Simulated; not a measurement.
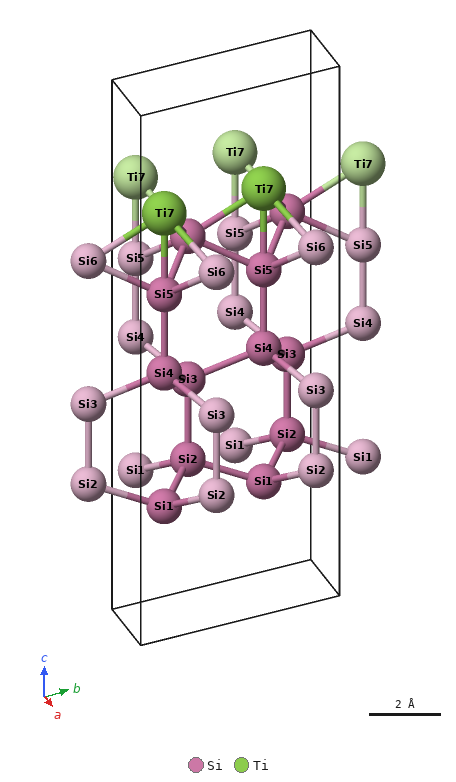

The input geometry (ball-and-stick view of the 1 × 2 repeat of the cell, with the vacuum cut short, seen slightly off an axis; neighbours outside the cell are drawn fainter; atoms are numbered from 1 in the order of the input).

# TiSi$_{6}$: single-point calculation

TiSi$_{6}$ (slab, 7 atoms in the cell), computed with DFT, PBEsol, plane waves, PAW, spin-polarised.

The structure derives from a Materials Project entry. Figures and captions count atoms from 1; the log counts them from 0 in places.

Input:
```yaml
crystal:
  lattice:
    - [3.824888353, 0.0, 0.0]
    - [-1.9124441765, 3.3124504803, 0.0]
    - [0.0, 0.0, 26.1211317404]
  atoms:
    - { symbol: Si, position: [0.6666666667, 0.3333333334, 0.3254070339] }
    - { symbol: Si, position: [0.3333333333, 0.6666666666, 0.3559122529] }
    - { symbol: Si, position: [0.3333333333, 0.6666666666, 0.44646421] }
    - { symbol: Si, position: [0.6666635852, 0.3333317926, 0.4766518323] }
    - { symbol: Si, position: [0.666657546, 0.333328773, 0.5655416855] }
    - { symbol: Si, position: [0.3330988274, 0.6665494137, 0.6084635701] }
    - { symbol: Ti, position: [-0.3335494531, 0.3332252734, 0.6573069905], spin: 2.0 }
  symmetry: { detect: false }
basis:
  ecutwfc: "350 eV"
kpoints:
  mp_grid: { grid: [9, 9, 1] }
hamiltonian:
  xc: pbesol
scf:
  occupations: { method: gaussian, width: 0.05 }
output:
  forces: true
  eigenvalues: true
magnetization:
  spin_polarized: true
efield:
  axis: 3
  dipole_correction: true
  ramp_width: 0.04
```

Machine: 1 thread of Intel Xeon (Sapphire Rapids), 64 GiB of memory available, shared host.

Launched with:
```bash
dft run input.yaml --threads 1 --pin off --max-ram 2560MiB --backend cpu --events-out ev --progress --plain --runs-dir out
```

What the program printed:
```
Warning: basis.ecutwfc = 350 eV is below the records' recommended 420 eV, and the density's cutoff is lower with it unless basis.ecutrho_ratio is high enough to keep the records' density cutoff: compare with a run at a higher cutoff
Engine: dft, x86_64-unknown-linux-gnu
Pseudopotentials: kind: paw
Pseudopotential: Si, paw, valence charge 4, recommended cutoff 420 eV (normal), Si.paw
Pseudopotential: Ti, paw, valence charge 12, recommended cutoff 420 eV (normal), Ti.paw
Functional definition: PBEsol
  exchange = pbesol_x
  correlation = pbesol_c
Crystal: 7 atoms, lattice volume = 330.948 Å³
Basis set: ecut = 350 eV, 4897 PW (Γ), exchange–correlation on 48×48×320 points (8 copies of the dense FFT grid, shifted against one another)
Bands: 26, of which v1, the nominal top of the filled ones, is band 18 counted from 1 (17 counted from 0)
Symmetry: 1 space group operations
k-points: 41 of 81 (time reversal used)
Non-local potential: Si, projectors of the file, l = 0: 2, l = 1: 2, l = 2: 2
Non-local potential: Ti, projectors of the file, l = 0: 3, l = 1: 2, l = 2: 3, l = 3: 1
PAW form: soft (Blöchl's): semilocal exchange-correlation on the pseudo side does not see the compensation charge
PAW frozen core: Si, regenerated for the run's functional, and the local potential with it (the file was generated under x = pbe(κ = 0.804, μ = 0.2195149727645171), c = pbe(β = 0.06672455060314922))
PAW frozen core: Ti, regenerated for the run's functional, and the local potential with it (the file was generated under x = pbe(κ = 0.804, μ = 0.2195149727645171), c = pbe(β = 0.06672455060314922))
PAW one-centre angular grid: Si, 110 points (default); XC on 64 Gauss nodes
PAW one-centre angular grid: Ti, 590 points (default); XC on 64 Gauss nodes
Initial density: superposition of atomic densities (neutral atoms: chi_scale 0, normalization atom)
Starting moments: Σ|m| = 2 μB on 1 of 7 sites
Initial wavefunctions: pseudopotential atomic-orbital guess
Functional: x = pbesol(κ = 0.804, μ = 0.12345679012345678), c = pbesol(β = 0.046)
SCF iter   1: F=—  HF=-6202.106430 eV  |F-HF|=—  |Δ(HF+E_count)|=         —  Δρ=3.02e-2 (↑3.02e-2 ↓2.14e-2)  dr2=1.18e1  dr2_m=1.30e0  M=0.200 μB ∫|m|=0.541 μB  β_m=0.33  ethr=3.10e-3  p=0.000 e·Å  D=1.63e-7 V/Å  ΔV_dip=-0.00 eV  dr2_dipole=4.03e0  V_vac-E_F(+/−)=6.31/6.31 eV  ⟨swp⟩=8.8  Hψ=13728  notcnv=0
Mixer restart at iter 1: flushing history
efield: sawtooth ramp at fractional position 0.9714 (placed from the atoms, in the widest stretch of the axis that holds none; the zero of the levels goes with the place), width 0.0400; the density the first Hamiltonian is built on has a dipole p = 0.000 e·Å; the dipole correction subtracts the counter field D = 1.63e-7 V/Å, which shifts the + side's vacuum level by -0.00 eV against the − side's; the planar-averaged density in the ramp window peaks in size at 1.8e-7 e/Å³
preconditioner: auto → LDOS  [metal: Δε(μ)=0.030 eV  Ē_g=6.741 eV  σ=0.050 eV  W_gap=0.32  n_scr=14 (ndim 8)  ℏωp=10.8 eV  f_vac=0.492  D(μ)=3.80/eV (n_scr^D=10)]
spin=Collinear: LDOS preconditioning applied to the charge; magnetization (m = ρ↑ − ρ↓) channel mixes plain (no charge-response kernel on spin).
SCF iter   2: F=—  HF=-6200.170125 eV  |F-HF|=—  |Δ(HF+E_count)|=    1.94e0  Δρ=1.63e-2 (↑1.63e-2 ↓1.42e-2)  dr2=1.64e0  dr2_m=4.41e-1  M=0.323 μB ∫|m|=0.864 μB  β_m=0.43  ethr=3.10e-3  p=0.162 e·Å  D=8.85e-2 V/Å  ΔV_dip=-2.31 eV  dr2_dipole=7.97e-4  V_vac-E_F(+/−)=3.88/6.19 eV  ⟨swp⟩=3.1  Hψ=4504  notcnv=0  defer=182
density mixer auto → msr1: a metal under ldos (density of states about μ 1.31 of a free-electron gas's, 14 screened modes)
SCF iter   3: F=—  HF=-6199.817427 eV  |F-HF|=—  |Δ(HF+E_count)|=   3.53e-1  Δρ=7.96e-3 (↑7.96e-3 ↓6.99e-3)  dr2=1.76e0  dr2_m=1.03e-1  M=0.300 μB ∫|m|=1.097 μB  β_m=0.70  ethr=3.10e-3  p=0.203 e·Å  D=1.11e-1 V/Å  ΔV_dip=-2.90 eV  dr2_dipole=1.20e0  V_vac-E_F(+/−)=3.09/6.00 eV  ⟨swp⟩=3.1  Hψ=3530  notcnv=0  defer=182
SCF iter   4: F=—  HF=-6199.795934 eV  |F-HF|=—  |Δ(HF+E_count)|=   2.15e-2  Δρ=4.94e-3 (↑3.71e-3 ↓4.94e-3)  dr2=5.91e-1  dr2_m=1.33e-2  M=0.056 μB ∫|m|=1.205 μB  β_m=0.63  ethr=3.10e-3  p=0.111 e·Å  D=6.07e-2 V/Å  ΔV_dip=-1.58 eV  dr2_dipole=1.29e-1  V_vac-E_F(+/−)=4.02/5.60 eV  ⟨swp⟩=2.4  Hψ=3073  notcnv=0  defer=203
SCF iter   5: F=—  HF=-6199.769594 eV  |F-HF|=—  |Δ(HF+E_count)|=   2.63e-2  Δρ=1.96e-3 (↑1.65e-3 ↓1.96e-3)  dr2=2.52e-1  dr2_m=2.52e-3  M=0.050 μB ∫|m|=1.332 μB  β_m=0.75  ethr=1.64e-3  p=0.086 e·Å  D=4.70e-2 V/Å  ΔV_dip=-1.23 eV  dr2_dipole=1.21e-1  V_vac-E_F(+/−)=4.04/5.27 eV  ⟨swp⟩=2.2  Hψ=3061  notcnv=0  defer=197
SCF iter   6: F=—  HF=-6199.763880 eV  |F-HF|=—  |Δ(HF+E_count)|=         —  Δρ=1.24e-3 (↑1.24e-3 ↓9.36e-4)  dr2=2.50e-2  dr2_m=3.00e-3  M=0.049 μB ∫|m|=1.571 μB  β_m=0.75  ethr=7.00e-4  p=0.101 e·Å  D=5.53e-2 V/Å  ΔV_dip=-1.44 eV  dr2_dipole=7.14e-3  V_vac-E_F(+/−)=3.60/5.05 eV  ⟨swp⟩=2.1  Hψ=2708  notcnv=0  defer=197
SCF iter   7: F=—  HF=-6199.772556 eV  |F-HF|=—  |Δ(HF+E_count)|=   8.68e-3  Δρ=9.30e-4 (↑9.30e-4 ↓3.69e-4)  dr2=4.21e-2  dr2_m=1.11e-3  M=0.049 μB ∫|m|=1.663 μB  β_m=0.75  ethr=6.96e-5  p=0.107 e·Å  D=5.85e-2 V/Å  ΔV_dip=-1.53 eV  dr2_dipole=2.98e-2  V_vac-E_F(+/−)=3.42/4.95 eV  ⟨swp⟩=2.7  Hψ=3478  notcnv=0  defer=191
SCF iter   8: F=—  HF=-6199.775629 eV  |F-HF|=—  |Δ(HF+E_count)|=   3.07e-3  Δρ=5.16e-4 (↑5.16e-4 ↓2.70e-4)  dr2=3.16e-2  dr2_m=2.38e-4  M=0.049 μB ∫|m|=1.706 μB  β_m=0.58  ethr=6.96e-5  p=0.097 e·Å  D=5.31e-2 V/Å  ΔV_dip=-1.39 eV  dr2_dipole=1.47e-2  V_vac-E_F(+/−)=3.49/4.88 eV  ⟨swp⟩=2.3  Hψ=3081  notcnv=0  defer=185
SCF iter   9: F=—  HF=-6199.774717 eV  |F-HF|=—  |Δ(HF+E_count)|=   9.12e-4  Δρ=2.46e-4 (↑2.09e-4 ↓2.46e-4)  dr2=1.30e-2  dr2_m=4.15e-5  M=0.049 μB ∫|m|=1.715 μB  β_m=0.79  ethr=6.96e-5  p=0.095 e·Å  D=5.20e-2 V/Å  ΔV_dip=-1.36 eV  dr2_dipole=7.30e-3  V_vac-E_F(+/−)=3.49/4.84 eV  ⟨swp⟩=1.0  Hψ=2180  notcnv=0  defer=185
SCF iter  10: F=—  HF=-6199.774594 eV  |F-HF|=—  |Δ(HF+E_count)|=   1.23e-4  Δρ=2.15e-4 (↑9.87e-5 ↓2.15e-4)  dr2=7.84e-3  dr2_m=3.06e-5  M=0.049 μB ∫|m|=1.714 μB  β_m=0.87  ethr=3.60e-5  p=0.095 e·Å  D=5.19e-2 V/Å  ΔV_dip=-1.36 eV  dr2_dipole=4.67e-3  V_vac-E_F(+/−)=3.48/4.83 eV  ⟨swp⟩=1.0  Hψ=2236  notcnv=0  defer=185
SCF iter  11: F=—  HF=-6199.774591 eV  |F-HF|=—  |Δ(HF+E_count)|=   3.21e-6  Δρ=1.13e-4 (↑7.70e-5 ↓1.13e-4)  dr2=1.67e-3  dr2_m=8.13e-6  M=0.049 μB ∫|m|=1.698 μB  β_m=0.75  ethr=2.18e-5  p=0.095 e·Å  D=5.19e-2 V/Å  ΔV_dip=-1.35 eV  dr2_dipole=1.00e-3  V_vac-E_F(+/−)=3.48/4.83 eV  ⟨swp⟩=1.0  Hψ=2133  notcnv=0  defer=185
SCF iter  12: F=—  HF=-6199.774600 eV  |F-HF|=—  |Δ(HF+E_count)|=   9.42e-6  Δρ=8.57e-5 (↑8.57e-5 ↓2.60e-5)  dr2=2.42e-4  dr2_m=7.78e-6  M=0.049 μB ∫|m|=1.680 μB  β_m=0.66  ethr=4.65e-6  p=0.094 e·Å  D=5.12e-2 V/Å  ΔV_dip=-1.34 eV  dr2_dipole=1.46e-4  V_vac-E_F(+/−)=3.48/4.81 eV  ⟨swp⟩=1.3  Hψ=2207  notcnv=0  defer=185
SCF iter  13: F=—  HF=-6199.774600 eV  |F-HF|=—  |Δ(HF+E_count)|=   7.65e-7  Δρ=1.85e-5 (↑1.85e-5 ↓6.11e-6)  dr2=5.91e-6  dr2_m=3.62e-7  M=0.049 μB ∫|m|=1.681 μB  β_m=0.70  ethr=6.71e-7  p=0.094 e·Å  D=5.16e-2 V/Å  ΔV_dip=-1.35 eV  dr2_dipole=3.47e-6  V_vac-E_F(+/−)=3.47/4.82 eV  ⟨swp⟩=1.8  Hψ=2553  notcnv=0  defer=185
SCF iter  14: F=—  HF=-6199.774600 eV  |F-HF|=—  |Δ(HF+E_count)|=   6.66e-7  Δρ=4.88e-6 (↑4.88e-6 ↓3.57e-6)  dr2=1.56e-7  dr2_m=4.76e-8  M=0.049 μB ∫|m|=1.681 μB  β_m=0.75  ethr=1.64e-8  p=0.094 e·Å  D=5.16e-2 V/Å  ΔV_dip=-1.35 eV  dr2_dipole=3.13e-8  V_vac-E_F(+/−)=3.47/4.82 eV  ⟨swp⟩=2.0  Hψ=3053  notcnv=0  defer=185
SCF iter  15: F=—  HF=-6199.774601 eV  |F-HF|=—  |Δ(HF+E_count)|=   1.65e-7  Δρ=1.43e-6 (↑1.43e-6 ↓9.29e-7)  dr2=1.03e-8  dr2_m=3.74e-9  M=0.049 μB ∫|m|=1.681 μB  β_m=0.83  ethr=4.34e-10  p=0.094 e·Å  D=5.16e-2 V/Å  ΔV_dip=-1.35 eV  dr2_dipole=1.56e-9  V_vac-E_F(+/−)=3.47/4.82 eV  ⟨swp⟩=2.4  Hψ=3628  notcnv=0  defer=185
SCF iter  16: F=-6199.774601 eV  HF=-6199.774601 eV  |F-HF|=6.40e-9  |Δ(HF+E_count)|=   1.71e-8  Δρ=4.16e-7 (↑4.16e-7 ↓3.55e-7)  dr2=6.54e-9  dr2_m=2.36e-10  M=0.049 μB ∫|m|=1.681 μB  ethr=2.85e-11  p=0.094 e·Å  D=5.16e-2 V/Å  ΔV_dip=-1.35 eV  dr2_dipole=1.53e-9  V_vac-E_F(+/−)=3.47/4.82 eV  ⟨swp⟩=13.8  Hψ=12403  notcnv=0
SCF 1 converged in 16 iterations: F = -6199.774601 eV  dr2 = 6.54e-9
  greatest PAW one-centre occupation: 0.999 electrons in one spin orbital (limit 2), on the Ti atom at site 6 (counted from 0), in its partial waves of l = 0
```

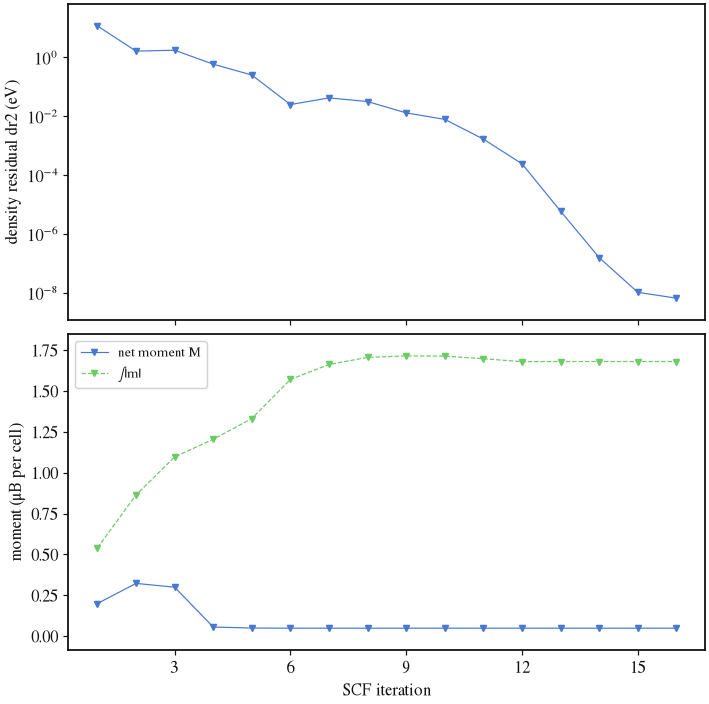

Convergence of the self-consistent field: density residual dr2 and magnetic moment against the SCF iteration. The residual falls almost steadily, with no more than small rises. The net moment goes from 0.2 to 0.0 μB per cell.

```
SCF converged after 16 iterations
Magnetization: 0.0495 μB (18.0247 up, 17.9753 down)
Absolute magnetization: 1.6825 μB (∫|ρ↑−ρ↓|, with the PAW one-centre terms)
Spin contamination: 0.7425 ħ² per cell (⟨S²⟩ above its minimum at these occupations)
Per-site moments (μB) at R_I (Å): [(-0.18933656916791414, 0.9684117022841695), (-0.027002825952662457, 0.9684117022841695), (-0.043638494944614865, 0.9672535685094213), (-0.016737753865229348, 0.9577852209371281), (-0.011779299104975927, 0.9577852209371281), (-0.02167230333696588, 1.0213279806944935), (0.43621600985287656, 0.988768159158766)]
Free energy (F): -6199.774601 eV
Harris-Foulkes:  -6199.774601 eV  (|F-HF|=6.40e-9)
Internal energy: -6199.772565 eV  (E = F + TS)
E sigma→0 (E₀):  -6199.773583 eV
Entropy (-TS):   -0.002036 eV (-0.291 meV/atom)
Fermi energy:    0.643930 eV
Dipole field:    D = 0.051596 V/Å  (p = 0.094367 e·Å, saw-weighted, corrected)
Work function:   Φ+ = 3.4724 eV   Φ− = 4.8202 eV
Levels:          The Fermi level and band energies are counted from a zero that moves with the ramp; work functions are not
--- Per-component energies (eV) ---
  E_band       = -420.881578
  E_kinetic    = 510.454064
  E_local      = -14812.261872  (includes V_loc(G=0)·N_el)
  E_nonlocal   = 167.911838
  E_hartree    = 7149.766121
  E_xc         = -421.749725
  E_vxc        = -398.359289  (∫ρ·V_xc dr)
  E_paw        = -4016.600099  (= ΣΔE_a)
  E_vpaw       = -186.395882  (= ΣTr[D̂ρ^β])
  E_aug_tail   = 0.000595  (compensation charges beyond the density's cutoff)
  E_efield     = 0.002434  (sawtooth field / dipole correction)
  E_vefield    = -1.764188  (∫n·V_field dr)
  E_ewald      = 5222.375331
  E_core_change = 0.328748  (= ΣΔE_core)
  E_smearing   = -0.002036  (= −TS)
  E_closure    = 0.000000  (closes the sum)
  Σ components = -6199.774601   (vs F -6199.774601, Δ=0.00e0)
--- Forces (eV/Å), atoms counted from 1 ---
  atom   1  Si     0.00001694     0.00000991     0.39652646
  atom   2  Si    -0.00001257    -0.00000734    -0.53560501
  atom   3  Si    -0.00011954    -0.00006889     0.14034693
  atom   4  Si     0.00000648     0.00000362    -0.00312652
  atom   5  Si    -0.00288696    -0.00166684    -0.01011785
  atom   6  Si     0.00324906     0.00187582     0.00937200
  atom   7  Ti    -0.00025361    -0.00014636     0.00265108
  max |Σ_I F_I| component: 4.71e-5 eV/Å
--- Band table (eV; the first three rows and the last of 82) ---
  k-point 0 ↑: bands = ["-56.4810", "-33.0577", "-32.7861", "-32.7861", "-11.3215", "-10.4383", "-9.5751", "-6.0738", "-4.0109", "-2.1741", "-1.2308", "-1.2284", "-0.4786", "-0.4786", "-0.0418", "0.4298", "0.4303", "0.5919", "0.5923", "0.7214", "1.8626", "2.1578", "2.3712", "2.3728", "3.2295", "3.2297"]
  k-point 1 ↑: bands = ["-56.4807", "-33.0572", "-32.7899", "-32.7870", "-11.1787", "-10.2956", "-9.4290", "-5.9953", "-3.9516", "-2.1468", "-2.0007", "-1.4271", "-1.4055", "-0.7322", "-0.4801", "0.1206", "0.2224", "0.5262", "0.6622", "0.8506", "1.3360", "2.2931", "2.4999", "2.7635", "3.4117", "3.6471"]
  k-point 2 ↑: bands = ["-56.4800", "-33.0558", "-32.7998", "-32.7895", "-10.7584", "-9.8760", "-8.9979", "-5.8808", "-4.1013", "-3.3230", "-2.6692", "-2.4296", "-1.7861", "-1.5043", "-1.2091", "-0.2736", "-0.1611", "0.5730", "0.8526", "0.9769", "1.1537", "2.0220", "2.1117", "2.8594", "3.2073", "3.7985"]
  k-point 40 ↓: bands = ["-56.0104", "-32.5197", "-32.3724", "-32.3526", "-9.6672", "-8.8283", "-7.9331", "-6.8097", "-5.8700", "-4.9594", "-3.8428", "-2.8795", "-2.5642", "-2.0323", "-1.7312", "-1.5687", "-0.0904", "0.2450", "1.1160", "1.5940", "1.8566", "2.2213", "2.4098", "2.7795", "3.3605", "3.6842"]
```

Results in brief:

| quantity | value |
| --- | --- |
| outcome | converged |
| electrons treated | 36 |
| free energy | −6199.7746 eV |
| Fermi energy | 0.644 eV |
| gap on the k-point mesh | none (metallic) |
| net moment of the cell | 0.05 μB |
| integrated absolute moment | 1.68 μB |
| largest force (length of the vector) | 0.536 eV/Å |
| wall time | 61 s |
| peak memory | 0.78 GiB |

Notes:

Settings chosen away from the usual ones: crystal.symmetry set to {"detect": false}; basis.ecutwfc set to 350 eV (from 420). These settings are looser than, or depart from, a standard set-up, so the numbers are not reference values for this system. The program warns: the cutoff is below the recommended one; the state was not tested for a lower one.
